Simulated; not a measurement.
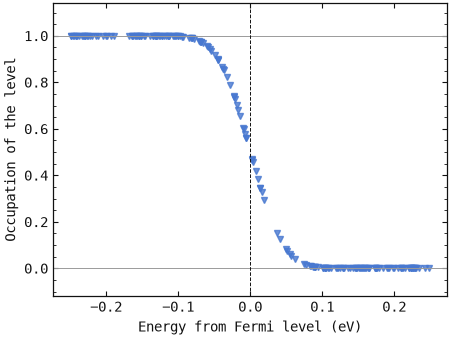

Occupations of the one-electron levels of the k mesh against their energy, from a run on NbReMo, space group Fmm2 (No. 42), 3 atoms in the cell, with the program.

Name the smearing function and its width.

Answer. Gaussian smearing with a width of 0.05 eV. The occupations stay between 0 and 1 and die off fast, as an error function; the slope at the Fermi level is 1/(√π × width).

Timing: the run behind this (3 atoms in its input) took 16 s of wall time on 4 threads of Intel Xeon 6975P-C (Granite Rapids), with a peak memory of 1.1 GiB. The host was shared with other jobs. The program was a development build.
